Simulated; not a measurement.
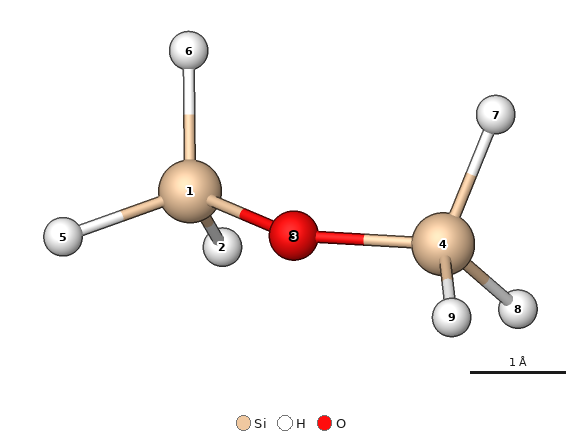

*The input geometry (ball-and-stick view, seen at a tilt; atoms are numbered from 1 in the order of the input).*

**Single-point calculation of Si₂H₆O**

System: Si₂H₆O.
Method: RKS BLYP-D4/def2-TZVPP.

The geometry comes from this level: PBE0-D4/def2-TZVP.

## What the program printed
```
Functional definition: BLYP
  name "BLYP"
  cite "Becke, Phys. Rev. A 38, 3098 (1988) doi:10.1103/PhysRevA.38.3098"
  cite "Lee, Yang & Parr, Phys. Rev. B 37, 785 (1988) doi:10.1103/PhysRevB.37.785"
  parameter beta = 0.0042
  parameter a = 0.04918
  parameter b = 0.132
  parameter c = 0.2533
  parameter d = 0.349
  exchange = b88_x(beta = beta)
  correlation = lyp_c(a = a, b = b, c = c, d = d)
1081 factors; their error is unknown
mean field evaluation 1: about -17895.2797 eV, gradient 6.6e1 eV
mean field evaluation 2: about -17855.3116 eV, gradient 1.5e2 eV
mean field evaluation 4: about -17902.6307 eV, gradient 3.6e0 eV
mean field evaluation 8: about -17902.6643 eV, gradient 3.2e-2 eV
mean field evaluation 16: about -17902.6310 eV, gradient 4.6e-5 eV
mean field -17902.63103946 eV, -657.9095558610 hartree, gradient 4.6e-5 eV, S^2 0.000000; 0 other end points of the search recorded, 0 dependent functions left out
reference -17902.63141114 eV, -657.9095695201 hartree; 21, 21 occupied and 178, 178 virtual orbitals, 1081 factors
Total energy: -17902.98292759 eV, -657.9224875112 hartree
```

This output came from the following input.

## The input
```yaml
crystal:
  periodic: [false, false, false]
  atoms:
    - {symbol: Si, position_ang: [0.063572, 0.473885, 0.192424]}
    - {symbol: H, position_ang: [1.040413, -0.129242, -0.752194]}
    - {symbol: O, position_ang: [-1.461823, 0.108941, -0.264800]}
    - {symbol: Si, position_ang: [-2.541029, -1.054861, -0.652049]}
    - {symbol: H, position_ang: [0.210005, 1.949246, 0.186261]}
    - {symbol: H, position_ang: [0.327433, -0.047706, 1.559028]}
    - {symbol: H, position_ang: [-2.827088, -1.903593, 0.534177]}
    - {symbol: H, position_ang: [-2.002643, -1.911770, -1.741140]}
    - {symbol: H, position_ang: [-3.790008, -0.397653, -1.106248]}
basis:
  gaussian: {orbitals: def2-TZVPP}
hamiltonian: {xc: {name: BLYP}, dispersion: d4}
```

Run as:
```bash
dft run in.yaml --threads 8 --pin off --events-out ev --progress --plain --max-ram 19148MiB
```

## Summary

| quantity | value |
| --- | --- |
| outcome | converged |
| total energy | −17902.9829 eV |
| mean-field energy | −17902.6314 eV |
| dispersion energy | −0.3515 eV |
| SCF solution under orbital rotations | stable |
| hardware | 8 threads of Arm Neoverse V2, 23 GiB of memory available, shared host |
| wall time | 0.7 s (CPU time 4.3 s) |
| peak memory | 0.56 GiB |
